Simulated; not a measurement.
**TlBr: a two-dimensional strain map**

Aim: for TlBr, map the energy over biaxial and axial strain.

The COD entry's cell or inner coordinates are ideal or old and differ from later refinements, so a difference from it is no clean test against experiment.

Method: DFT LDA, scalar-relativistic, plane waves, PAW.

### 1 Starting point

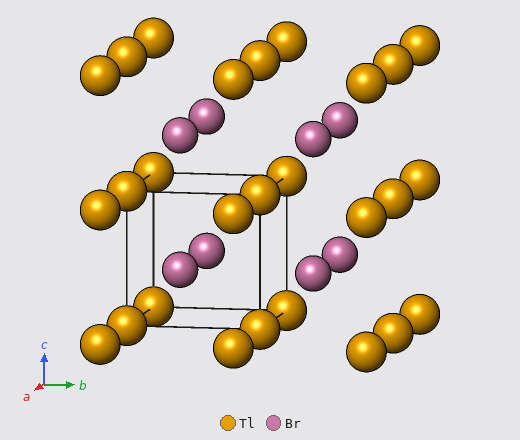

Start, viewed slightly off an axis; thallium amber, bromine pink. 2×2×2 cells are drawn. Atoms on the faces are drawn again on the opposite ones.

As a file:

```cif
data_structure
_symmetry_space_group_name_H-M 'Pm-3m'
_symmetry_Int_Tables_number 221
_cell_length_a 3.9700
_cell_length_b 3.9700
_cell_length_c 3.9700
_cell_angle_alpha 90.000
_cell_angle_beta 90.000
_cell_angle_gamma 90.000
_cell_volume 62.57
loop_
_atom_site_label
_atom_site_type_symbol
_atom_site_symmetry_multiplicity
_atom_site_Wyckoff_symbol
_atom_site_fract_x
_atom_site_fract_y
_atom_site_fract_z
_atom_site_occupancy
Tl1 Tl 1 a 0.00000 0.00000 0.00000 1
Br1 Br 1 b 0.50000 0.50000 0.50000 1
```

Source of the structure: the Crystallography Open Database.

### 2 Quick check of gap, pressure and forces

input.yaml reads:

```yaml
crystal:
  lattice:
    - [3.97, 0.0, 0.0]
    - [0.0, 3.97, 0.0]
    - [0.0, 0.0, 3.97]
  atoms:
    - { symbol: Tl, position: [0.0, 0.0, 0.0] }
    - { symbol: Br, position: [0.5, 0.5, 0.5] }
basis:
  ecutwfc: 420
kpoints:
  mp_grid: { grid: [4, 4, 4] }
hamiltonian:
  xc: lda
scf:
  occupations: { method: gaussian, width: 0.1 }
output:
  forces: true
  stress: true
  eigenvalues: true
```

The program printed, shortened:

```text
[...]
SCF converged after 6 iterations
Free energy (F): -13841.857941 eV
[...]
E sigma→0 (E₀):  -13841.857941 eV
Fermi energy:    5.723718 eV
[...]
--- Forces (eV/Å), atoms counted from 1 ---
  atom   1  Tl     0.00000000     0.00000000    -0.00000000
  atom   2  Br     0.00000000    -0.00000000     0.00000000
[...]
--- Stress (GPa, compression-positive) ---
       -2.454333       0.000000       0.000000
        0.000000      -2.454333       0.000000
        0.000000       0.000000      -2.454333
  P = ⅓ Tr σ = -2.4543 GPa (-24.543 kbar)
--- Band table (eV; the first three rows and the last of 10) ---
  k-point 0: bands = ["-8.8963", "-5.1540", "-5.1540", "-4.9709", "-4.9709", "-4.9709", "0.0853", "3.5928", "3.5928", "3.5928", "11.7599", "11.7599", "12.0112", "12.0112"]
[...]
```

It took 0.73 s on 1 thread of an Arm CPU, shared host; peak memory 0.26 GiB.

The cell is taken as given, not relaxed at this level.

### 3 Zero of the scan

Changes to input.yaml since step 2:

```diff
@@ -11,3 +11,3 @@
 kpoints:
-  mp_grid: { grid: [4, 4, 4] }
+  mp_grid: { grid: [8, 8, 8] }
 hamiltonian:
@@ -15,3 +15,3 @@
 scf:
-  occupations: { method: gaussian, width: 0.1 }
+  occupations: { method: gaussian, width: 0.05 }
 output:
```

The program printed, shortened:

```text
Warning: RAYON_NUM_THREADS=1 ignored (pool sized by the plan → 1); use --threads N
[...]
Pseudopotentials: kind: paw
Pseudopotential: Tl, paw, valence charge 13, recommended cutoff 420 eV (normal), Tl.paw
Pseudopotential: Br, paw, valence charge 7, recommended cutoff 420 eV (normal), Br.paw
Functional definition: SPW92
[...]
Crystal: 2 atoms, lattice volume = 62.571 Å³
Basis set: ecut = 420 eV, 1237 PW (Γ)
Bands: 14, of which v1, the nominal top of the filled ones, is band 10 counted from 1 (9 counted from 0)
Symmetry: 48 space group operations
Space group: Pm-3m (ITA 221), of the structure as read, at distance tolerance 4.0e-5 Å
k-points: 35 of 512
[...]
SCF iter   1: F=—  HF=-13841.878977 eV  |F-HF|=—  |Δ(HF+E_count)|=         —  Δρ=4.48e-3  dr2=1.34e-2  ethr=1.77e-3  ⟨swp⟩=6.5  Hψ=2824  notcnv=0
[...]
SCF iter   6: F=-13841.872699 eV  HF=-13841.872699 eV  |F-HF|=1.92e-8  |Δ(HF+E_count)|=   2.41e-7  Δρ=5.63e-6  dr2=3.12e-8  ethr=5.00e-10  ⟨swp⟩=6.8  Hψ=2526  notcnv=0
[...]
SCF converged after 6 iterations
Free energy (F): -13841.872699 eV
[...]
E sigma→0 (E₀):  -13841.872699 eV
Fermi energy:    5.718806 eV
[...]
--- Forces (eV/Å), atoms counted from 1 ---
  atom   1  Tl     0.00000000     0.00000000    -0.00000000
  atom   2  Br    -0.00000000    -0.00000000     0.00000000
[...]
--- Stress (GPa, compression-positive) ---
       -2.601413       0.000000       0.000000
        0.000000      -2.601413       0.000000
        0.000000       0.000000      -2.601413
  P = ⅓ Tr σ = -2.6014 GPa (-26.014 kbar)
--- Band table (eV; the first three rows and the last of 35) ---
  k-point 0: bands = ["-8.9148", "-5.1476", "-5.1476", "-4.9647", "-4.9647", "-4.9647", "0.0880", "3.5785", "3.5785", "3.5785", "11.7568", "11.7568", "12.0117", "12.0117"]
[...]
```

It took 1.6 s on 1 thread of an Arm CPU, shared host; peak memory 0.3 GiB.

Reference values: F = -13841.8727 eV; pressure -2.60 GPa; largest force 0.000 eV/Å; gap on the mesh 1.65 eV.

### 4 Next: a two-dimensional strain map

The cell is strained by p along both x and y and by q along z, with fractional coordinates fixed.

### 5 p = -0.030, q = -0.030

Changes to input.yaml since step 3:

```diff
@@ -2,5 +2,5 @@
   lattice:
-    - [3.97, 0.0, 0.0]
-    - [0.0, 3.97, 0.0]
-    - [0.0, 0.0, 3.97]
+    - [3.8509, 0.0, 0.0]
+    - [0.0, 3.8509, 0.0]
+    - [0.0, 0.0, 3.8509]
   atoms:
```

The program printed, shortened:

```text
Warning: RAYON_NUM_THREADS=1 ignored (pool sized by the plan → 1); use --threads N
[...]
[... 4 set-up lines as earlier in the session ...]
[...]
Crystal: 2 atoms, lattice volume = 57.107 Å³
Basis set: ecut = 420 eV, 1141 PW (Γ)
Bands: 14, of which v1, the nominal top of the filled ones, is band 10 counted from 1 (9 counted from 0)
[... 1 set-up line as earlier in the session ...]
Space group: Pm-3m (ITA 221), of the structure as read, at distance tolerance 3.9e-5 Å
k-points: 35 of 512
[...]
SCF iter   1: F=—  HF=-13841.931957 eV  |F-HF|=—  |Δ(HF+E_count)|=         —  Δρ=4.67e-3  dr2=1.24e-2  ethr=1.77e-3  ⟨swp⟩=6.4  Hψ=2810  notcnv=0
[...]
SCF iter   6: F=-13841.925986 eV  HF=-13841.925986 eV  |F-HF|=4.48e-9  |Δ(HF+E_count)|=   1.85e-8  Δρ=3.62e-6  dr2=5.87e-9  ethr=5.00e-10  ⟨swp⟩=6.3  Hψ=2454  notcnv=0
[...]
SCF converged after 6 iterations
Free energy (F): -13841.925986 eV
[...]
E sigma→0 (E₀):  -13841.925986 eV
Fermi energy:    6.919892 eV
[...]
--- Forces (eV/Å), atoms counted from 1 ---
  atom   1  Tl     0.00000000    -0.00000000    -0.00000000
  atom   2  Br    -0.00000000    -0.00000000     0.00000000
[...]
--- Stress (GPa, compression-positive) ---
       -0.292404       0.000000       0.000000
        0.000000      -0.292404       0.000000
        0.000000       0.000000      -0.292404
  P = ⅓ Tr σ = -0.2924 GPa (-2.924 kbar)
--- Band table (eV; the first three rows and the last of 35) ---
  k-point 0: bands = ["-8.1870", "-4.0667", "-4.0667", "-3.8275", "-3.8275", "-3.8275", "1.1636", "4.4693", "4.4693", "4.4693", "12.8110", "12.8110", "13.6458", "13.6458"]
[...]
```

Wall time 1.5 s (1 thread of an Arm CPU, shared host); peak memory 0.29 GiB.

### 6 Point p = -0.030, q = 0.000

Changes to input.yaml since step 5:

```diff
@@ -4,3 +4,3 @@
     - [0.0, 3.8509, 0.0]
-    - [0.0, 0.0, 3.8509]
+    - [0.0, 0.0, 3.97]
   atoms:
```

The program printed, shortened:

```text
Warning: RAYON_NUM_THREADS=1 ignored (pool sized by the plan → 1); use --threads N
[...]
[... 4 set-up lines as earlier in the session ...]
[...]
Crystal: 2 atoms, lattice volume = 58.873 Å³
Basis set: ecut = 420 eV, 1173 PW (Γ)
Bands: 14, of which v1, the nominal top of the filled ones, is band 10 counted from 1 (9 counted from 0)
Symmetry: 16 space group operations
Space group: P4/mmm (ITA 123), of the structure as read, at distance tolerance 3.9e-5 Å
k-points: 75 of 512
[...]
SCF iter   1: F=—  HF=-13841.921013 eV  |F-HF|=—  |Δ(HF+E_count)|=         —  Δρ=4.57e-3  dr2=1.25e-2  ethr=1.77e-3  ⟨swp⟩=6.3  Hψ=6005  notcnv=0
[...]
SCF iter   6: F=-13841.914843 eV  HF=-13841.914843 eV  |F-HF|=5.24e-10  |Δ(HF+E_count)|=   7.80e-9  Δρ=1.61e-6  dr2=9.80e-10  ethr=5.00e-10  ⟨swp⟩=6.4  Hψ=4959  notcnv=0
[...]
SCF converged after 6 iterations
Free energy (F): -13841.914843 eV
[...]
E sigma→0 (E₀):  -13841.914843 eV
Fermi energy:    6.498277 eV
[...]
--- Forces (eV/Å), atoms counted from 1 ---
  atom   1  Tl     0.00000000     0.00000000     0.00000000
  atom   2  Br    -0.00000000     0.00000000     0.00000000
[...]
--- Stress (GPa, compression-positive) ---
       -0.951575       0.000000       0.000000
        0.000000      -0.951575       0.000000
        0.000000       0.000000      -1.695246
  P = ⅓ Tr σ = -1.1995 GPa (-11.995 kbar)
--- Band table (eV; the first three rows and the last of 75) ---
  k-point 0: bands = ["-8.4340", "-4.4557", "-4.4214", "-4.2184", "-4.2184", "-4.2172", "0.7834", "3.9921", "4.2528", "4.2528", "12.3377", "12.5738", "12.8968", "13.1767"]
[...]
```

It took 3.3 s on 1 thread of an Arm CPU, shared host; peak memory 0.32 GiB.

### 7 p = -0.030, q = 0.030

Changes to input.yaml since step 6:

```diff
@@ -4,3 +4,3 @@
     - [0.0, 3.8509, 0.0]
-    - [0.0, 0.0, 3.97]
+    - [0.0, 0.0, 4.0891]
   atoms:
```

The program printed, shortened:

```text
[...]
SCF converged after 6 iterations
Free energy (F): -13841.889250 eV
[...]
E sigma→0 (E₀):  -13841.889250 eV
Fermi energy:    6.093218 eV
[...]
--- Forces (eV/Å), atoms counted from 1 ---
  atom   1  Tl     0.00000000     0.00000000     0.00000000
  atom   2  Br     0.00000000     0.00000000     0.00000000
[...]
--- Stress (GPa, compression-positive) ---
       -1.472903       0.000000       0.000000
        0.000000      -1.472903       0.000000
        0.000000       0.000000      -2.922553
  P = ⅓ Tr σ = -1.9561 GPa (-19.561 kbar)
--- Band table (eV; the first three rows and the last of 75) ---
  k-point 0: bands = ["-8.6651", "-4.8317", "-4.7693", "-4.5940", "-4.5937", "-4.5937", "0.4120", "3.5626", "4.0514", "4.0514", "11.9127", "12.2138", "12.3547", "12.7230"]
[...]
```

Wall time 2.9 s (1 thread of an Arm CPU, shared host); peak memory 0.32 GiB.

### 8 Point p = 0.000, q = -0.030

Changes to input.yaml since step 7:

```diff
@@ -2,5 +2,5 @@
   lattice:
-    - [3.8509, 0.0, 0.0]
-    - [0.0, 3.8509, 0.0]
-    - [0.0, 0.0, 4.0891]
+    - [3.97, 0.0, 0.0]
+    - [0.0, 3.97, 0.0]
+    - [0.0, 0.0, 3.8509]
   atoms:
```

The program printed, shortened:

```text
Warning: RAYON_NUM_THREADS=1 ignored (pool sized by the plan → 1); use --threads N
[...]
[... 4 set-up lines as earlier in the session ...]
[...]
Crystal: 2 atoms, lattice volume = 60.694 Å³
Basis set: ecut = 420 eV, 1205 PW (Γ)
Bands: 14, of which v1, the nominal top of the filled ones, is band 10 counted from 1 (9 counted from 0)
[... 2 set-up lines as earlier in the session ...]
k-points: 75 of 512
[...]
SCF iter   1: F=—  HF=-13841.902934 eV  |F-HF|=—  |Δ(HF+E_count)|=         —  Δρ=4.54e-3  dr2=1.31e-2  ethr=1.77e-3  ⟨swp⟩=6.3  Hψ=6026  notcnv=0
[...]
SCF iter   6: F=-13841.896669 eV  HF=-13841.896669 eV  |F-HF|=6.75e-10  |Δ(HF+E_count)|=   1.13e-8  Δρ=1.73e-6  dr2=1.22e-9  ethr=5.00e-10  ⟨swp⟩=6.3  Hψ=5012  notcnv=0
[...]
SCF converged after 6 iterations
Free energy (F): -13841.896669 eV
[...]
E sigma→0 (E₀):  -13841.896669 eV
Fermi energy:    6.055014 eV
[...]
--- Forces (eV/Å), atoms counted from 1 ---
  atom   1  Tl     0.00000000    -0.00000000     0.00000000
  atom   2  Br     0.00000000    -0.00000000     0.00000000
[...]
--- Stress (GPa, compression-positive) ---
       -2.214237       0.000000       0.000000
        0.000000      -2.214237       0.000000
        0.000000       0.000000      -1.458954
  P = ⅓ Tr σ = -1.9625 GPa (-19.625 kbar)
--- Band table (eV; the first three rows and the last of 75) ---
  k-point 0: bands = ["-8.6766", "-4.8163", "-4.7811", "-4.5978", "-4.5965", "-4.5965", "0.4254", "3.7840", "3.7840", "4.0391", "11.9784", "12.2301", "12.4370", "12.4370"]
[...]
```

Run time: 3 s. Hardware: 1 thread of an Arm CPU, shared host; peak memory 0.33 GiB.

### 9 At p = 0.000, q = 0.030

Changes to input.yaml since step 8:

```diff
@@ -4,3 +4,3 @@
     - [0.0, 3.97, 0.0]
-    - [0.0, 0.0, 3.8509]
+    - [0.0, 0.0, 4.0891]
   atoms:
```

The program printed, shortened:

```text
[...]
SCF converged after 6 iterations
Free energy (F): -13841.836332 eV
[...]
E sigma→0 (E₀):  -13841.836332 eV
Fermi energy:    5.354624 eV
[...]
--- Forces (eV/Å), atoms counted from 1 ---
  atom   1  Tl     0.00000000     0.00000000     0.00000000
  atom   2  Br     0.00000000     0.00000000     0.00000000
[...]
--- Stress (GPa, compression-positive) ---
       -2.892571       0.000000       0.000000
        0.000000      -2.892571       0.000000
        0.000000       0.000000      -3.585631
  P = ⅓ Tr σ = -3.1236 GPa (-31.236 kbar)
--- Band table (eV; the first three rows and the last of 75) ---
  k-point 0: bands = ["-9.1369", "-5.5020", "-5.4732", "-5.3195", "-5.3183", "-5.3183", "-0.2431", "3.1646", "3.3878", "3.3878", "11.3313", "11.3469", "11.5520", "11.5983"]
[...]
```

Run time: 3.2 s. Hardware: 1 thread of an Arm CPU, shared host; peak memory 0.33 GiB.

### 10 Point p = 0.030, q = -0.030

Changes to input.yaml since step 9:

```diff
@@ -2,5 +2,5 @@
   lattice:
-    - [3.97, 0.0, 0.0]
-    - [0.0, 3.97, 0.0]
-    - [0.0, 0.0, 4.0891]
+    - [4.0891, 0.0, 0.0]
+    - [0.0, 4.0891, 0.0]
+    - [0.0, 0.0, 3.8509]
   atoms:
```

The program printed, shortened:

```text
[...]
SCF converged after 6 iterations
Free energy (F): -13841.828647 eV
[...]
E sigma→0 (E₀):  -13841.828647 eV
Fermi energy:    5.270992 eV
[...]
--- Forces (eV/Å), atoms counted from 1 ---
  atom   1  Tl    -0.00000000     0.00000000     0.00000000
  atom   2  Br     0.00000000     0.00000000     0.00000000
[...]
--- Stress (GPa, compression-positive) ---
       -3.598309       0.000000       0.000000
        0.000000      -3.598309       0.000000
        0.000000       0.000000      -2.141975
  P = ⅓ Tr σ = -3.1129 GPa (-31.129 kbar)
--- Band table (eV; the first three rows and the last of 75) ---
  k-point 0: bands = ["-9.1263", "-5.5224", "-5.4570", "-5.3160", "-5.3158", "-5.3158", "-0.2558", "3.1759", "3.1759", "3.6436", "11.2207", "11.3273", "11.3273", "11.7173"]
[...]
```

Wall time 3.2 s (1 thread of an Arm CPU, shared host); peak memory 0.33 GiB.

### 11 p = 0.030, q = 0.000

Changes to input.yaml since step 10:

```diff
@@ -4,3 +4,3 @@
     - [0.0, 4.0891, 0.0]
-    - [0.0, 0.0, 3.8509]
+    - [0.0, 0.0, 3.97]
   atoms:
```

The program printed, shortened:

```text
[...]
SCF converged after 7 iterations
Free energy (F): -13841.795942 eV
[...]
E sigma→0 (E₀):  -13841.795942 eV
Fermi energy:    4.970324 eV
[...]
--- Forces (eV/Å), atoms counted from 1 ---
  atom   1  Tl    -0.00000000     0.00000000     0.00000000
  atom   2  Br     0.00000000     0.00000000     0.00000000
[...]
--- Stress (GPa, compression-positive) ---
       -3.779791       0.000000       0.000000
        0.000000      -3.779791       0.000000
        0.000000       0.000000      -3.091841
  P = ⅓ Tr σ = -3.5505 GPa (-35.505 kbar)
--- Band table (eV; the first three rows and the last of 75) ---
  k-point 0: bands = ["-9.3554", "-5.8318", "-5.8024", "-5.6626", "-5.6626", "-5.6616", "-0.5560", "2.9808", "2.9808", "3.1989", "10.9418", "10.9418", "11.0130", "11.2140"]
[...]
```

It took 3.4 s on 1 thread of an Arm CPU, shared host; peak memory 0.33 GiB.

### 12 Point p = 0.030, q = 0.030

Changes to input.yaml since step 11:

```diff
@@ -4,3 +4,3 @@
     - [0.0, 4.0891, 0.0]
-    - [0.0, 0.0, 3.97]
+    - [0.0, 0.0, 4.0891]
   atoms:
```

The program printed, shortened:

```text
[...]
SCF converged after 7 iterations
Free energy (F): -13841.752390 eV
[...]
E sigma→0 (E₀):  -13841.752390 eV
Fermi energy:    4.681079 eV
[...]
--- Forces (eV/Å), atoms counted from 1 ---
  atom   1  Tl    -0.00000000     0.00000000     0.00000000
  atom   2  Br     0.00000000     0.00000000     0.00000000
[...]
--- Stress (GPa, compression-positive) ---
       -3.896251       0.000000       0.000000
        0.000000      -3.896251       0.000000
        0.000000       0.000000      -3.896251
  P = ⅓ Tr σ = -3.8963 GPa (-38.963 kbar)
--- Band table (eV; the first three rows and the last of 35) ---
  k-point 0: bands = ["-9.5693", "-6.1363", "-6.1363", "-5.9957", "-5.9957", "-5.9957", "-0.8519", "2.7994", "2.7994", "2.7994", "10.5654", "10.5654", "10.5654", "10.8208"]
[...]
```

Run time: 1.7 s. Hardware: 1 thread of an Arm CPU, shared host; peak memory 0.31 GiB.

### 13 At p = -0.030, q = -0.015

Changes to input.yaml since step 12:

```diff
@@ -2,5 +2,5 @@
   lattice:
-    - [4.0891, 0.0, 0.0]
-    - [0.0, 4.0891, 0.0]
-    - [0.0, 0.0, 4.0891]
+    - [3.8509, 0.0, 0.0]
+    - [0.0, 3.8509, 0.0]
+    - [0.0, 0.0, 3.91045]
   atoms:
```

The program printed, shortened:

```text
[...]
SCF converged after 6 iterations
Free energy (F): -13841.922346 eV
[...]
E sigma→0 (E₀):  -13841.922346 eV
Fermi energy:    6.706764 eV
[...]
--- Forces (eV/Å), atoms counted from 1 ---
  atom   1  Tl     0.00000000    -0.00000000     0.00000000
  atom   2  Br     0.00000000     0.00000000     0.00000000
[...]
--- Stress (GPa, compression-positive) ---
       -0.640248       0.000000       0.000000
        0.000000      -0.640248       0.000000
        0.000000       0.000000      -1.018993
  P = ⅓ Tr σ = -0.7665 GPa (-7.665 kbar)
--- Band table (eV; the first three rows and the last of 75) ---
  k-point 0: bands = ["-8.3125", "-4.2629", "-4.2449", "-4.0251", "-4.0251", "-4.0241", "0.9724", "4.2243", "4.3591", "4.3591", "12.5679", "12.6901", "13.2624", "13.4094"]
[...]
```

It took 2.8 s on 1 thread of an Arm CPU, shared host; peak memory 0.32 GiB.

### 14 Point p = -0.030, q = 0.015

Changes to input.yaml since step 13:

```diff
@@ -4,3 +4,3 @@
     - [0.0, 3.8509, 0.0]
-    - [0.0, 0.0, 3.91045]
+    - [0.0, 0.0, 4.02955]
   atoms:
```

The program printed, shortened:

```text
[...]
SCF converged after 6 iterations
Free energy (F): -13841.903737 eV
[...]
E sigma→0 (E₀):  -13841.903737 eV
Fermi energy:    6.293756 eV
[...]
--- Forces (eV/Å), atoms counted from 1 ---
  atom   1  Tl     0.00000000     0.00000000     0.00000000
  atom   2  Br    -0.00000000    -0.00000000     0.00000000
[...]
--- Stress (GPa, compression-positive) ---
       -1.228416       0.000000       0.000000
        0.000000      -1.228416       0.000000
        0.000000       0.000000      -2.327997
  P = ⅓ Tr σ = -1.5949 GPa (-15.949 kbar)
--- Band table (eV; the first three rows and the last of 75) ---
  k-point 0: bands = ["-8.5515", "-4.6453", "-4.5962", "-4.4079", "-4.4079", "-4.4072", "0.5966", "3.7718", "4.1503", "4.1503", "12.1196", "12.4621", "12.5476", "12.9478"]
[...]
```

Run time: 2.8 s. Hardware: 1 thread of an Arm CPU, shared host; peak memory 0.32 GiB.

### 15 p = -0.015, q = -0.030

Changes to input.yaml since step 14:

```diff
@@ -2,5 +2,5 @@
   lattice:
-    - [3.8509, 0.0, 0.0]
-    - [0.0, 3.8509, 0.0]
-    - [0.0, 0.0, 4.02955]
+    - [3.91045, 0.0, 0.0]
+    - [0.0, 3.91045, 0.0]
+    - [0.0, 0.0, 3.8509]
   atoms:
```

The program printed, shortened:

```text
Warning: RAYON_NUM_THREADS=1 ignored (pool sized by the plan → 1); use --threads N
[...]
[... 4 set-up lines as earlier in the session ...]
[...]
Crystal: 2 atoms, lattice volume = 58.886 Å³
Basis set: ecut = 420 eV, 1173 PW (Γ)
Bands: 14, of which v1, the nominal top of the filled ones, is band 10 counted from 1 (9 counted from 0)
[... 2 set-up lines as earlier in the session ...]
k-points: 75 of 512
[...]
SCF iter   1: F=—  HF=-13841.922934 eV  |F-HF|=—  |Δ(HF+E_count)|=         —  Δρ=4.58e-3  dr2=1.26e-2  ethr=1.77e-3  ⟨swp⟩=6.3  Hψ=6015  notcnv=0
[...]
SCF iter   6: F=-13841.916809 eV  HF=-13841.916809 eV  |F-HF|=8.04e-10  |Δ(HF+E_count)|=   8.95e-9  Δρ=1.79e-6  dr2=1.23e-9  ethr=5.00e-10  ⟨swp⟩=6.3  Hψ=4965  notcnv=0
[...]
SCF converged after 6 iterations
Free energy (F): -13841.916809 eV
[...]
E sigma→0 (E₀):  -13841.916809 eV
Fermi energy:    6.477066 eV
[...]
--- Forces (eV/Å), atoms counted from 1 ---
  atom   1  Tl     0.00000000    -0.00000000     0.00000000
  atom   2  Br     0.00000000     0.00000000     0.00000000
[...]
--- Stress (GPa, compression-positive) ---
       -1.329931       0.000000       0.000000
        0.000000      -1.329931       0.000000
        0.000000       0.000000      -0.946798
  P = ⅓ Tr σ = -1.2022 GPa (-12.022 kbar)
--- Band table (eV; the first three rows and the last of 75) ---
  k-point 0: bands = ["-8.4370", "-4.4472", "-4.4289", "-4.2196", "-4.2186", "-4.2186", "0.7869", "4.1163", "4.1163", "4.2497", "12.3848", "12.5111", "13.0284", "13.0284"]
[...]
```

Run time: 3.1 s. Hardware: 1 thread of an Arm CPU, shared host; peak memory 0.32 GiB.

### 16 At p = -0.015, q = 0.000

Changes to input.yaml since step 15:

```diff
@@ -4,3 +4,3 @@
     - [0.0, 3.91045, 0.0]
-    - [0.0, 0.0, 3.8509]
+    - [0.0, 0.0, 3.97]
   atoms:
```

The program printed, shortened:

```text
Warning: RAYON_NUM_THREADS=1 ignored (pool sized by the plan → 1); use --threads N
[...]
[... 4 set-up lines as earlier in the session ...]
[...]
Crystal: 2 atoms, lattice volume = 60.708 Å³
Basis set: ecut = 420 eV, 1197 PW (Γ)
Bands: 14, of which v1, the nominal top of the filled ones, is band 10 counted from 1 (9 counted from 0)
[... 2 set-up lines as earlier in the session ...]
k-points: 75 of 512
[...]
SCF iter   1: F=—  HF=-13841.904972 eV  |F-HF|=—  |Δ(HF+E_count)|=         —  Δρ=4.55e-3  dr2=1.31e-2  ethr=1.77e-3  ⟨swp⟩=6.4  Hψ=6032  notcnv=0
[...]
SCF iter   6: F=-13841.898687 eV  HF=-13841.898687 eV  |F-HF|=6.42e-10  |Δ(HF+E_count)|=   1.20e-8  Δρ=1.77e-6  dr2=1.25e-9  ethr=5.00e-10  ⟨swp⟩=6.2  Hψ=4976  notcnv=0
[...]
SCF converged after 6 iterations
Free energy (F): -13841.898687 eV
[...]
E sigma→0 (E₀):  -13841.898687 eV
Fermi energy:    6.099397 eV
[...]
--- Forces (eV/Å), atoms counted from 1 ---
  atom   1  Tl     0.00000000    -0.00000000    -0.00000000
  atom   2  Br    -0.00000000     0.00000000     0.00000000
[...]
--- Stress (GPa, compression-positive) ---
       -1.844007       0.000000       0.000000
        0.000000      -1.844007      -0.000000
        0.000000      -0.000000      -2.209653
  P = ⅓ Tr σ = -1.9659 GPa (-19.659 kbar)
--- Band table (eV; the first three rows and the last of 75) ---
  k-point 0: bands = ["-8.6795", "-4.8064", "-4.7899", "-4.5979", "-4.5979", "-4.5976", "0.4289", "3.7810", "3.9056", "3.9056", "12.0377", "12.1557", "12.4425", "12.5817"]
[...]
```

It took 3.1 s on 1 thread of an Arm CPU, shared host; peak memory 0.33 GiB.

(Part 1 of 2 ends here.)

Hardware used for the timed runs behind this: one thread of Arm Neoverse N1 (where recorded). Some machines were shared, and the program was a development build.
